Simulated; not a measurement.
# BNH₃+ (triplet): the correlation ladder, def2-QZVPP

How much of the correlation energy of BNH₃+ (triplet) does each wave-function method recover here?

The runs use an electronic-structure code, Gaussian basis; def2-QZVPP, core rule «outside noble gas», up to 2 orbitals frozen.

The runs, in order: UHF; ROHF; CCSD(T) on UHF.

2 further runs of the same task are left out: 2 set aside as unsound or not needed.

**1. What is computed**

The geometry is a PBE0/def2-TZVP stationary point (not a proven minimum) of the parent state, kept for this charge and spin.

5 atoms, charge 1, spin multiplicity 3.

Atoms are counted from 1 here; the program's logs count them from 0.

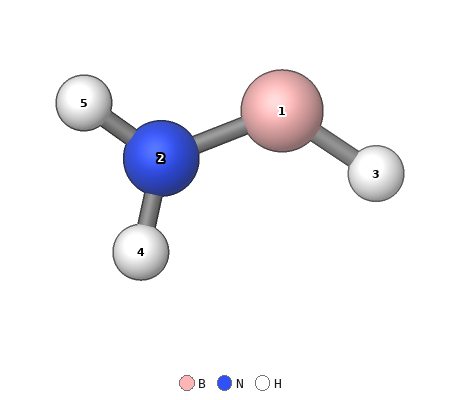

The structure; boron pink, nitrogen blue, hydrogen white; atoms are numbered from 1 in the order of the file.

In the tables R marks a restricted open-shell determinant and U an unrestricted one; energies count from the table's Hartree-Fock row.

**2. UHF**

Input file in.yaml:

```yaml
crystal:
  periodic: [false, false, false]
  atoms:
    - {symbol: B, position_ang: [0.000000, -0.179775, 0.786527]}
    - {symbol: N, position_ang: [0.000000, 0.067403, -0.564987]}
    - {symbol: H, position_ang: [0.000000, 0.657847, 1.639246]}
    - {symbol: H, position_ang: [0.000000, 0.995722, -0.965199]}
    - {symbol: H, position_ang: [0.000000, -0.661987, -1.258945]}
basis:
  gaussian: {orbitals: "def2-QZVPP.json"}
total_charge: 1
magnetization: {spin_polarized: true, initial_magnetization: 2}
hamiltonian: {xc: hf}
output: {orbitals: {seedname: orbitals}}
```

The run is started by

```
dft run in.yaml --threads 1 --pin off --events-out ev --progress --plain --max-ram 2393MiB
```

The program printed:

```text
Functional definition: HF
  name "HF"
  cite "Fock, Z. Phys. 61, 126 (1930) doi:10.1007/BF01340294"
  parent pbe
  exchange = exact_x
  correlation = 0
668 factors; their error is unknown
mean field evaluation 1: about -2181.0420 eV, gradient 4.2e1 eV
mean field evaluation 2: about -2184.8430 eV, gradient 2.8e1 eV
mean field evaluation 4: about -2188.4113 eV, gradient 1.8e0 eV
mean field evaluation 8: about -2188.5804 eV, gradient 2.5e-1 eV
mean field evaluation 16: about -2188.5976 eV, gradient 1.0e-5 eV
mean field evaluation 32: about -2191.3130 eV, gradient 6.6e-5 eV
mean field evaluation 64: about -2184.1985 eV, gradient 1.2e1 eV
mean field -2191.31299741 eV, -80.5292673293 hartree, gradient 7.5e-6 eV, S^2 2.007797; 1 other end points of the search recorded, 0 dependent functions left out
reference -2191.31299741 eV, -80.5292673293 hartree; 8, 6 occupied and 196, 198 virtual orbitals, 668 factors
Total energy: -2191.31299741 eV, -80.5292673293 hartree
```

It took 8 s on 1 thread of Arm Neoverse V1, shared host; peak memory 0.33 GiB.

From the report: ⟨S²⟩ of the determinant 2.008 (pure triplet: 2.00).

**3. ROHF**

Changes to in.yaml since step 2:

```diff
@@ -11,3 +11,3 @@
 total_charge: 1
-magnetization: {spin_polarized: true, initial_magnetization: 2}
+magnetization: {spin_polarized: false, initial_magnetization: 2}
 hamiltonian: {xc: hf}
```

Launched as before.

The program printed:

```text
Functional definition: HF
  name "HF"
  cite "Fock, Z. Phys. 61, 126 (1930) doi:10.1007/BF01340294"
  parent pbe
  exchange = exact_x
  correlation = 0
668 factors; their error is unknown
mean field evaluation 1: about -2181.3090 eV, gradient 5.4e1 eV
mean field evaluation 2: about -2182.7504 eV, gradient 5.5e1 eV
mean field evaluation 4: about -2191.1591 eV, gradient 1.7e0 eV
mean field evaluation 8: about -2191.1811 eV, gradient 8.0e-5 eV
mean field evaluation 16: about -2188.5025 eV, gradient 1.5e-3 eV
mean field evaluation 32: about -2184.8125 eV, gradient 4.3e0 eV
mean field -2191.18110665 eV, -80.5244204334 hartree, gradient 8.0e-5 eV, S^2 2.000000; 1 other end points of the search recorded, 0 dependent functions left out
reference -2191.18110665 eV, -80.5244204334 hartree; 8, 6 occupied and 196, 198 virtual orbitals, 668 factors
Total energy: -2191.18110665 eV, -80.5244204334 hartree
```

Run time: 4.5 s. Hardware: 1 thread of Arm Neoverse V1, shared host; peak memory 0.31 GiB.

**4. CCSD(T) on UHF**

Changes to in.yaml since step 3:

```diff
@@ -11,4 +11,3 @@
 total_charge: 1
-magnetization: {spin_polarized: false, initial_magnetization: 2}
-hamiltonian: {xc: hf}
-output: {orbitals: {seedname: orbitals}}
+magnetization: {spin_polarized: true, initial_magnetization: 2}
+correlation: {method: ccsd_t, electrons: outside_noble_gas}
```

The run is started by

```
dft run in.yaml --threads 4 --pin off --events-out ev --progress --plain --max-ram 9574MiB
```

The program printed (excerpt; [...] marks lines left out):

```text
Functional definition: HF
  name "HF"
  cite "Fock, Z. Phys. 61, 126 (1930) doi:10.1007/BF01340294"
  parent pbe
[...]
1218 factors; integrals over basis functions are off by at most 8.4e-4 eV
[...]
mean field -2191.31301286 eV, -80.5292678975 hartree, gradient 2.9e-6 eV, S^2 2.007797; 4 other end points of the search recorded, 0 dependent functions left out
determinant -2191.31301286 eV, -80.5292678975 hartree, with singles and doubles -2198.94798455 eV, -80.8098479318 hartree
determinant -2188.76229141 eV, -80.4355306128 hartree, with singles and doubles -2196.49816737 eV, -80.7198188110 hartree
determinant -2188.59758208 eV, -80.4294776566 hartree, with singles and doubles -2196.74941705 eV, -80.7290520663 hartree
2 core orbitals not correlated: weight in the atoms' cores, before any rotation towards them, 1.000 or more for the frozen orbitals, at most 0.000 for the correlated occupied ones
reference -2191.31301286 eV, -80.5292678975 hartree; 6, 4 occupied and 196, 198 virtual orbitals, 1218 factors
second order -6.77091848 eV of doubles, -0.00000000 eV of singles
cycle   1  -7.43354538 eV  change   -8.7e-1 eV  update   2.0e-2
[...]
cycle   9  -7.45821732 eV  change    5.3e-6 eV  update   5.9e-6
perturbative correction -0.20932541 eV, -0.0076925668 hartree
Total energy: -2198.98055559 eV, -80.8110448954 hartree
```

Run time: 36 s. Hardware: 4 threads of Arm Neoverse V1, shared host; peak memory 4.1 GiB.

From the report: ⟨S²⟩ of the determinant 2.008 (pure triplet: 2.00); correlation -7.6675 eV; T1 0.011; largest double amplitude 0.02.

**5. The ladder**

No level here is safe as a reference; UCCSD(T) serves as a yardstick only. Rows without a time come out of other runs: HF, MP2 and CCSD of CCSD(T), CCSDT of CCSDT(Q).

```
  method  energy from the lowest RHF (kJ/mol)  from UCCSD(T) (kJ/mol)  time
     RHF                                  0.0                  +752.5      
     UHF                                -12.7                  +739.8      
    UMP2                               -666.0                   +86.5      
   UCCSD                               -732.3                   +20.2      
UCCSD(T)                               -752.5                       0  36 s
```

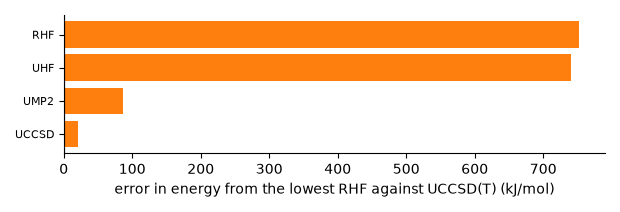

Error of each method against UCCSD(T).

**6. What came out**

| quantity | value |
| --- | --- |
| UCCSD(T) below the RHF energy | -7.7994 eV |
| UMP2 from UCCSD(T) | +86.5 kJ/mol |
